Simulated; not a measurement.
## Geometry relaxation, with input and output: K₂MgMoO₃F₃ (part 1 of 3)

K₂MgMoO₃F₃ (10 atoms in the cell), computed with DFT r2SCAN, scalar-relativistic, plane waves, PAW, spin-polarised.

The structure derives from a Materials Project entry. It belongs to a series of runs on one base structure; here: Na replaced by Mg, relaxed. Figures and captions count atoms from 1; the log counts them from 0 in places.

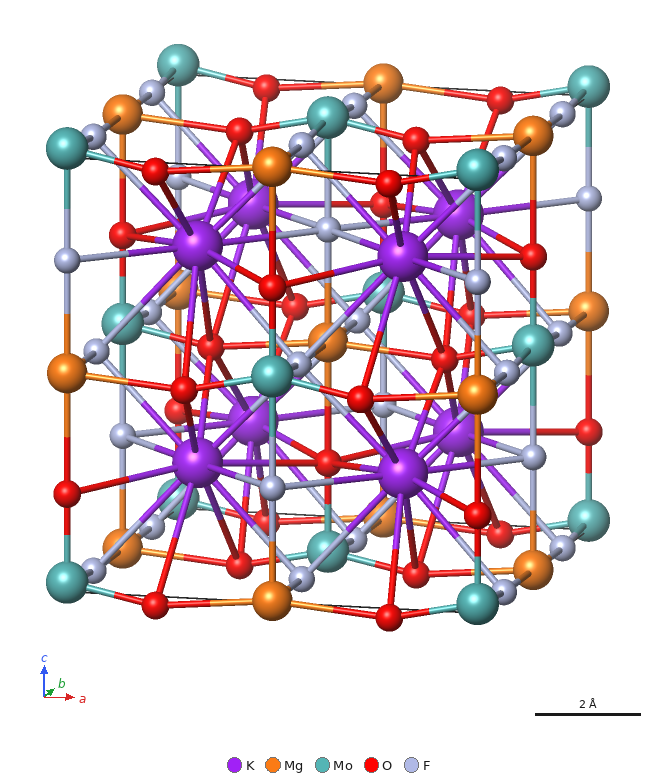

The input geometry (ball-and-stick view of the cell 4 times as large as that of the calculation, set on its symmetry axes, seen slightly off an axis).

**Input**
```yaml
crystal:
  lattice:
    - [0.0, 4.1582482667, 4.225263011]
    - [4.051512195, 0.0, 4.225263011]
    - [4.051512195, 4.1582482667, 0.0]
  atoms:
    - { symbol: K, position: [0.7386412696, 0.7386412696, 0.7613587304] }
    - { symbol: K, position: [0.2386412696, 0.2386412696, 0.2613587304] }
    - { symbol: Mg, position: [0.4962918763, 0.4962918763, 0.5037081237] }
    - { symbol: Mo, position: [0.9785782122, 0.9785782122, 0.0214217878], spin: 0.43 }
    - { symbol: O, position: [0.8061488056, 0.2364115504, 0.1938511944] }
    - { symbol: O, position: [0.7747055576, 0.7747055576, 0.2252944424], spin: 0.14 }
    - { symbol: O, position: [0.2364115504, 0.8061488056, 0.7635884496] }
    - { symbol: F, position: [0.2330372899, 0.7609364396, 0.2390635604] }
    - { symbol: F, position: [0.2366087295, 0.2366087295, 0.7633912705] }
    - { symbol: F, position: [0.7609364396, 0.2330372899, 0.7669627101] }
basis:
  ecutwfc: 500
kpoints:
  mp_grid: { grid: [4, 4, 4] }
hamiltonian:
  xc: r2scan
scf:
  occupations: { method: gaussian, width: 0.1 }
output:
  forces: true
  stress: true
  eigenvalues: true
  populations: true
magnetization:
  spin_polarized: true
relax:
  adjacent_minimum: "off"
  f_tol: 0.0325
  max_steps: 70
  cell: { stress_tol: 0.24 }
```

Command:
```bash
dft run input.yaml --threads 2 --pin off --max-ram 5120MiB --backend cpu --events-out ev --progress --plain --runs-dir out
```

**What the program printed**
```
Engine: dft, x86_64-unknown-linux-gnu
Pseudopotentials: kind: paw
Pseudopotential: K, paw, valence charge 9, recommended cutoff 500 eV (meta_gga), K.paw
Pseudopotential: Mg, paw, valence charge 10, recommended cutoff 500 eV (meta_gga), Mg.paw
Pseudopotential: Mo, paw, valence charge 14, recommended cutoff 500 eV (meta_gga), Mo.paw
Pseudopotential: O, paw, valence charge 6, recommended cutoff 500 eV (meta_gga), O.paw
Pseudopotential: F, paw, valence charge 7, recommended cutoff 500 eV (meta_gga), F.paw
Functional definition: r2SCAN
  parameter k0 = 0.174
  parameter k1 = 0.065
  parameter a1 = 4.9479
  exchange = r2scan_x(k0 = k0, k1 = k1, a1 = a1)
  correlation = r2scan_c
Crystal: 10 atoms, lattice volume = 142.368 Å³
Basis set: ecut = 500 eV, 3647 PW (Γ), exchange–correlation on 180×180×180 points (64 copies of the dense FFT grid, shifted against one another)
Bands: 51, of which v1, the nominal top of the filled ones, is band 41 counted from 1 (40 counted from 0)
Symmetry: 4 space group operations
Space group: Fmm2 (ITA 42), of the structure as read, at distance tolerance 5.2e-5 Å
Magnetic group: BNS 42.219 (UNI 317), of the structure as read, at distance tolerance 5.2e-5 Å
k-points: 18 of 64 (time reversal used)
Non-local potential: K, projectors of the file, l = 0: 3, l = 1: 2, l = 2: 2
Non-local potential: Mg, projectors of the file, l = 0: 3, l = 1: 2, l = 2: 1
Non-local potential: Mo, projectors of the file, l = 0: 3, l = 1: 2, l = 2: 2, l = 3: 1
Non-local potential: O, projectors of the file, l = 0: 2, l = 1: 2, l = 2: 1
Non-local potential: F, projectors of the file, l = 0: 2, l = 1: 2, l = 2: 1
PAW form: soft (Blöchl's): semilocal exchange-correlation on the pseudo side does not see the compensation charge
PAW frozen core: K, regenerated for the run's functional (the file was generated under x = pbe(κ = 0.804, μ = 0.2195149727645171), c = pbe(β = 0.06672455060314922))
PAW frozen core: Mg, regenerated for the run's functional (the file was generated under x = pbe(κ = 0.804, μ = 0.2195149727645171), c = pbe(β = 0.06672455060314922))
PAW frozen core: Mo, regenerated for the run's functional (the file was generated under x = pbe(κ = 0.804, μ = 0.2195149727645171), c = pbe(β = 0.06672455060314922))
PAW frozen core: O, regenerated for the run's functional (the file was generated under x = pbe(κ = 0.804, μ = 0.2195149727645171), c = pbe(β = 0.06672455060314922))
PAW frozen core: F, regenerated for the run's functional (the file was generated under x = pbe(κ = 0.804, μ = 0.2195149727645171), c = pbe(β = 0.06672455060314922))
PAW one-centre angular grid: K, 302 points (default); XC on 160 Gauss nodes
PAW one-centre angular grid: Mg, 302 points (default); XC on 224 Gauss nodes
PAW one-centre angular grid: Mo, 590 points (default); XC on 160 Gauss nodes
PAW one-centre angular grid: O, 302 points (default); XC on 160 Gauss nodes
PAW one-centre angular grid: F, 302 points (default); XC on 160 Gauss nodes
Initial density: superposition of atomic densities (chi_scale 0.1, normalization cell, long waves kept (reshape's long-wave potential 0.01 eV rms))
Starting moments: Σ|m| = 0.57 μB on 2 of 10 sites
Initial wavefunctions: pseudopotential atomic-orbital guess
Functional: x = r2scan, c = r2scan; τ floored in thin density (d = 2e-4 eV/Å³)
SCF iter   1: F=—  HF=-14129.061119 eV  |F-HF|=—  |Δ(HF+E_count)|=         —  Δρ=7.66e-2 (↑7.58e-2 ↓7.66e-2)  dr2=3.52e1  dr2_τ=3.59e-1  dr2_m=6.28e-2  M=0.680 μB ∫|m|=0.694 μB  β_m=1.00  ethr=3.10e-3  ⟨swp⟩=10.1  Hψ=8332  notcnv=0
Mixer restart at iter 1: flushing history
preconditioner: auto → Kerker (q_TF=auto, 2.484 Å⁻¹)  [metal: Δε(μ)=0.029 eV  Ē_g=12.205 eV  σ=0.100 eV  W_gap=0.16  n_scr=34 (ndim 8)  ℏωp=21.8 eV  f_vac=0.000  D(μ)=5.12/eV (n_scr^D=42)]
spin=Collinear: Kerker preconditioning applied to the charge; magnetization (m = ρ↑ − ρ↓) channel mixes plain (no charge-response kernel on spin).
SCF iter   2: F=—  HF=-14124.620408 eV  |F-HF|=—  |Δ(HF+E_count)|=    4.44e0  Δρ=3.70e-2 (↑3.57e-2 ↓3.70e-2)  dr2=1.16e1  dr2_τ=9.26e-2  dr2_m=3.03e-2  M=0.964 μB ∫|m|=0.978 μB  β_m=0.55  ethr=3.10e-3  ⟨swp⟩=3.4  Hψ=4035  notcnv=0  defer=100  κ⁻¹=1.0e0(r=1)
SCF iter   3: F=—  HF=-14123.625358 eV  |F-HF|=—  |Δ(HF+E_count)|=   9.95e-1  Δρ=2.16e-2 (↑2.16e-2 ↓2.01e-2)  dr2=3.63e0  dr2_τ=2.53e-2  dr2_m=5.10e-2  M=1.000 μB ∫|m|=1.037 μB  β_m=1.00  ethr=3.10e-3  ⟨swp⟩=4.1  Hψ=3695  notcnv=0  defer=106  κ⁻¹=5.3e-2(r=2)
SCF iter   4: F=—  HF=-14123.711240 eV  |F-HF|=—  |Δ(HF+E_count)|=   8.59e-2  Δρ=2.12e-2 (↑2.12e-2 ↓1.40e-2)  dr2=1.89e0  dr2_τ=1.78e-2  dr2_m=5.40e-2  M=1.000 μB ∫|m|=1.077 μB  β_m=0.84  ethr=3.10e-3  ⟨swp⟩=3.5  Hψ=3611  notcnv=0  defer=162  κ⁻¹=1.6e-2(r=3)
SCF iter   5: F=—  HF=-14123.505464 eV  |F-HF|=—  |Δ(HF+E_count)|=   2.06e-1  Δρ=1.19e-2 (↑7.38e-3 ↓1.19e-2)  dr2=7.22e-1  dr2_τ=1.09e-2  dr2_m=4.34e-2  M=1.000 μB ∫|m|=1.104 μB  β_m=1.00  ethr=2.34e-3  ⟨swp⟩=3.3  Hψ=3630  notcnv=0  defer=172  κ⁻¹=1.0e-2(r=4)
SCF iter   6: F=—  HF=-14123.415154 eV  |F-HF|=—  |Δ(HF+E_count)|=   9.03e-2  Δρ=6.81e-3 (↑5.92e-3 ↓6.81e-3)  dr2=3.14e-1  dr2_τ=3.03e-3  dr2_m=5.82e-3  M=1.000 μB ∫|m|=1.120 μB  β_m=1.00  ethr=8.92e-4  ⟨swp⟩=3.8  Hψ=3183  notcnv=0  defer=172  κ⁻¹=6.4e-3(r=5)
SCF iter   7: F=—  HF=-14123.428780 eV  |F-HF|=—  |Δ(HF+E_count)|=         —  Δρ=4.53e-3 (↑4.15e-3 ↓4.53e-3)  dr2=1.36e-1  dr2_τ=1.66e-3  dr2_m=4.25e-3  M=1.000 μB ∫|m|=1.152 μB  β_m=1.00  ethr=3.87e-4  ⟨swp⟩=2.1  Hψ=3544  notcnv=0  defer=187
Mixer restart at iter 7: flushing history
SCF iter   8: F=—  HF=-14123.460036 eV  |F-HF|=—  |Δ(HF+E_count)|=   3.13e-2  Δρ=3.24e-3 (↑3.06e-3 ↓3.24e-3)  dr2=9.90e-2  dr2_τ=7.90e-4  dr2_m=1.21e-4  M=1.000 μB ∫|m|=1.151 μB  β_m=1.00  ethr=1.68e-4  ⟨swp⟩=1.0  Hψ=1868  notcnv=0  defer=187  κ⁻¹=1.0e0(r=1)
SCF iter   9: F=—  HF=-14123.484743 eV  |F-HF|=—  |Δ(HF+E_count)|=   2.47e-2  Δρ=1.49e-3 (↑1.45e-3 ↓1.49e-3)  dr2=3.15e-2  dr2_τ=1.52e-4  dr2_m=2.54e-4  M=1.000 μB ∫|m|=1.148 μB  β_m=1.00  ethr=1.22e-4  ⟨swp⟩=2.0  Hψ=2640  notcnv=0  defer=187  κ⁻¹=7.6e-2(r=2)
SCF iter  10: F=—  HF=-14123.478497 eV  |F-HF|=—  |Δ(HF+E_count)|=   6.25e-3  Δρ=1.12e-3 (↑1.04e-3 ↓1.12e-3)  dr2=7.88e-3  dr2_τ=7.56e-5  dr2_m=2.38e-5  M=1.000 μB ∫|m|=1.147 μB  β_m=1.00  ethr=3.89e-5  ⟨swp⟩=2.0  Hψ=2884  notcnv=0  defer=187  κ⁻¹=8.7e-3(r=3)
SCF iter  11: F=—  HF=-14123.481098 eV  |F-HF|=—  |Δ(HF+E_count)|=   2.60e-3  Δρ=5.46e-4 (↑5.46e-4 ↓5.31e-4)  dr2=2.01e-3  dr2_τ=1.99e-5  dr2_m=3.74e-5  M=1.000 μB ∫|m|=1.151 μB  β_m=1.00  ethr=9.73e-6  ⟨swp⟩=2.3  Hψ=3143  notcnv=0  defer=184  κ⁻¹=2.9e-3(r=4)
SCF iter  12: F=—  HF=-14123.481894 eV  |F-HF|=—  |Δ(HF+E_count)|=   7.96e-4  Δρ=3.49e-4 (↑3.49e-4 ↓3.36e-4)  dr2=6.48e-4  dr2_τ=9.72e-6  dr2_m=4.63e-6  M=1.000 μB ∫|m|=1.150 μB  β_m=1.00  ethr=2.48e-6  ⟨swp⟩=2.0  Hψ=2836  notcnv=0  defer=185  κ⁻¹=1.4e-3(r=5)
SCF iter  13: F=—  HF=-14123.481792 eV  |F-HF|=—  |Δ(HF+E_count)|=   1.02e-4  Δρ=1.91e-4 (↑1.89e-4 ↓1.91e-4)  dr2=1.63e-4  dr2_τ=3.03e-6  dr2_m=2.18e-6  M=1.000 μB ∫|m|=1.148 μB  β_m=1.00  ethr=8.00e-7  ⟨swp⟩=2.4  Hψ=3212  notcnv=0  defer=186  κ⁻¹=5.4e-4(r=6)
SCF iter  14: F=—  HF=-14123.481817 eV  |F-HF|=—  |Δ(HF+E_count)|=   2.51e-5  Δρ=8.26e-5 (↑8.26e-5 ↓7.53e-5)  dr2=3.43e-5  dr2_τ=6.20e-7  dr2_m=6.70e-7  M=1.000 μB ∫|m|=1.147 μB  β_m=1.00  ethr=2.01e-7  ⟨swp⟩=2.4  Hψ=2941  notcnv=0  defer=187  κ⁻¹=1.5e-4(r=7)
SCF iter  15: F=—  HF=-14123.481843 eV  |F-HF|=—  |Δ(HF+E_count)|=   2.54e-5  Δρ=4.63e-5 (↑4.25e-5 ↓4.63e-5)  dr2=1.64e-5  dr2_τ=1.68e-7  dr2_m=8.64e-8  M=1.000 μB ∫|m|=1.148 μB  β_m=1.00  ethr=4.23e-8  ⟨swp⟩=2.4  Hψ=3090  notcnv=0  defer=187  κ⁻¹=2.4e-5(r=8)
SCF iter  16: F=—  HF=-14123.481850 eV  |F-HF|=—  |Δ(HF+E_count)|=   7.38e-6  Δρ=2.31e-5 (↑2.13e-5 ↓2.31e-5)  dr2=4.92e-6  dr2_τ=4.00e-8  dr2_m=1.12e-7  M=1.000 μB ∫|m|=1.148 μB  β_m=1.00  ethr=2.03e-8  ⟨swp⟩=2.3  Hψ=2865  notcnv=0  defer=187  κ⁻¹=8.2e-6(r=8)
SCF iter  17: F=—  HF=-14123.481850 eV  |F-HF|=—  |Δ(HF+E_count)|=   4.63e-7  Δρ=1.39e-5 (↑1.32e-5 ↓1.39e-5)  dr2=1.27e-6  dr2_τ=1.34e-8  dr2_m=1.88e-8  M=1.000 μB ∫|m|=1.148 μB  β_m=1.00  ethr=6.08e-9  ⟨swp⟩=2.4  Hψ=3112  notcnv=0  defer=187  κ⁻¹=9.1e-6(r=8)
SCF iter  18: F=—  HF=-14123.481850 eV  |F-HF|=—  |Δ(HF+E_count)|=   2.98e-7  Δρ=8.84e-6 (↑8.36e-6 ↓8.84e-6)  dr2=4.18e-7  dr2_τ=7.20e-9  dr2_m=7.39e-9  M=1.000 μB ∫|m|=1.148 μB  β_m=1.00  ethr=1.56e-9  ⟨swp⟩=2.6  Hψ=3206  notcnv=0  defer=187  κ⁻¹=1.7e-5(r=8)
SCF iter  19: F=—  HF=-14123.481850 eV  |F-HF|=—  |Δ(HF+E_count)|=   2.11e-7  Δρ=4.10e-6 (↑4.10e-6 ↓3.85e-6)  dr2=1.37e-7  dr2_τ=1.22e-9  dr2_m=9.76e-10  M=1.000 μB ∫|m|=1.148 μB  β_m=1.00  ethr=5.16e-10  ⟨swp⟩=2.0  Hψ=2884  notcnv=0  defer=187  κ⁻¹=2.2e-5(r=8)
SCF iter  20: F=-14123.481850 eV  HF=-14123.481850 eV  |F-HF|=1.25e-8  |Δ(HF+E_count)|=   1.19e-8  Δρ=2.55e-6 (↑2.55e-6 ↓2.50e-6)  dr2=6.31e-8  dr2_τ=5.11e-10  dr2_m=2.85e-10  M=1.000 μB ∫|m|=1.148 μB  ethr=1.23e-10  ⟨swp⟩=13.2  Hψ=9668  notcnv=0
SCF 1 converged in 20 iterations: F = -14123.481850 eV  dr2 = 6.31e-8
  greatest PAW one-centre occupation: 1.000 electrons in one spin orbital (limit 2), on the Mg atom at site 2 (counted from 0), in its partial waves of l = 0
relax step   1: F+E_penalty+E_count = -14123.48185013 eV  Δ(F+E_penalty+E_count) = +0.000e0 eV  max|allowed force component| = 6.202e0 eV/Å  Δτ_max = 0.0000 Å  P = +4.534 GPa  Ω = 142.368 Å³  (20 SCF iters, dr2 threshold 1.00e-7 eV, accepted)
Crystal: 10 atoms, lattice volume = 134.283 Å³
Basis set: ecut = 500 eV, 3431 PW (Γ), exchange–correlation on 180×180×180 points (64 copies of the dense FFT grid, shifted against one another)
Initial density: handed on by an earlier stage of this run
Starting moments: Σ|m| = 0.57 μB on 2 of 10 sites; this step starts from the density that it was given
Initial wavefunctions: those handed on with the density
iter 1 solved again at ethr=3.70e-4 eV; its pass at ethr=3.10e-3 eV (dr2=3.00e-1 eV) is discarded
```

Cost: the r2SCAN cell relaxation behind this (10 atoms in its input) took 2.1 min of wall time on 2 threads of Intel Xeon 6975P-C (Granite Rapids), with a peak memory of 1.1 GiB. The host was shared, and the program was a development build.
